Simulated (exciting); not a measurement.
Consider LiAsF6, space group R-3.

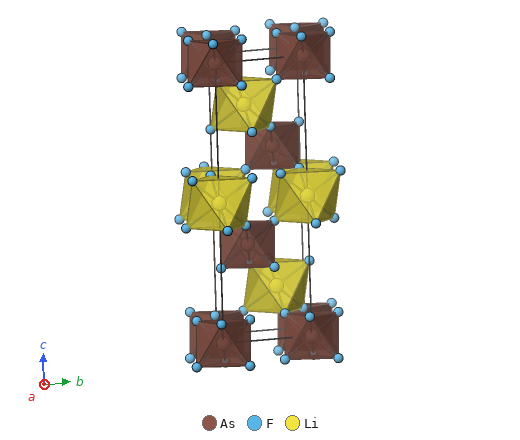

The structure (arsenic brown, fluorine blue, lithium yellow). Some periodic images of atoms are drawn too.

```cif
data_structure
_symmetry_space_group_name_H-M 'P 1'
_symmetry_Int_Tables_number 1
_cell_length_a 5.1629
_cell_length_b 5.1629
_cell_length_c 5.1629
_cell_angle_alpha 56.486
_cell_angle_beta 56.486
_cell_angle_gamma 56.486
_cell_volume 89.41
loop_
_atom_site_label
_atom_site_type_symbol
_atom_site_fract_x
_atom_site_fract_y
_atom_site_fract_z
_atom_site_occupancy
As1 As 0.00000 0.00000 0.00000 1
F2 F 0.22923 0.64999 0.88810 1
F3 F 0.88810 0.22923 0.64999 1
F4 F 0.64999 0.88810 0.22923 1
F5 F 0.11190 0.77077 0.35001 1
F6 F 0.35001 0.11190 0.77077 1
F7 F 0.77077 0.35001 0.11190 1
Li8 Li 0.50000 0.50000 0.50000 1
```

Absorber: atom 1, with 6 F at 1.74 Å (octahedral, site symmetry -3). Method: exciting, all-electron LAPW+lo, LDA, exchange and screened direct term (singlet BSE), 3×3×3 shifted k points, 31 conduction bands, |G+q| up to 3 bohr⁻¹, full RPA screening with nempty = 60, Lorentzian half width 1.07 eV.

**Question.** Predict the As K near-edge structure at this level.

Bound core exciton? Undecided on this mesh: the first bright state (over 5 % of the brightest) lies at 0.12 eV from the Kohn–Sham onset and at -0.03 eV from the lowest bare transition of its own mesh; weaker or dark states reach down to -5.81 eV. Maxima (height): 0.1 eV (1.00).

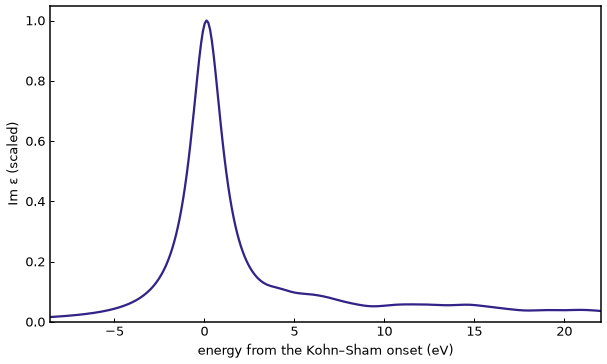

Energy from the Kohn–Sham onset, core level to the lowest empty state found on the meshes used; Im ε in relative units.

With 27 k points the binding energies are rough, and fine structure above the first lines is partly noise of the mesh. The kernel cutoff is low for a compact core orbital, so the effect of exchange is a lower bound. The zero comes from the unshifted 3×3×3 ground-state mesh; it is exact only where the band minimum lies on that mesh. The structure is a Materials Project entry, computed there, and may be a hypothetical form.

Measured cost of this study's runs, whether or not they are used above (exciting, LDA, LAPW, LiAsF6, 8 atoms, k-mesh 3×3×3), all on 4 MPI ranks of Arm Neoverse V2, shared host:

| run | empty bands | runs | wall time |
| --- | --- | --- | --- |
| SCF | – | 2 | 1.7 to 2.1 min each |
| core-level BSE | 31 | 1 | 11 min |

Each time is that of one step. Some steps read the files of earlier runs, which need not all be listed here.

[Banner, clock and machine lines of the logs are left out without a mark of their own.]

[Logs are printed without paths, hosts, clocks, repeated set-up lines and the standing remarks that a program may print on its own settings, such as how far it seeks lower states.]

[Hosts, paths, dates, database ids (printed as entryN), source tags and the programs' standing remarks are cut or masked in the printed files.]
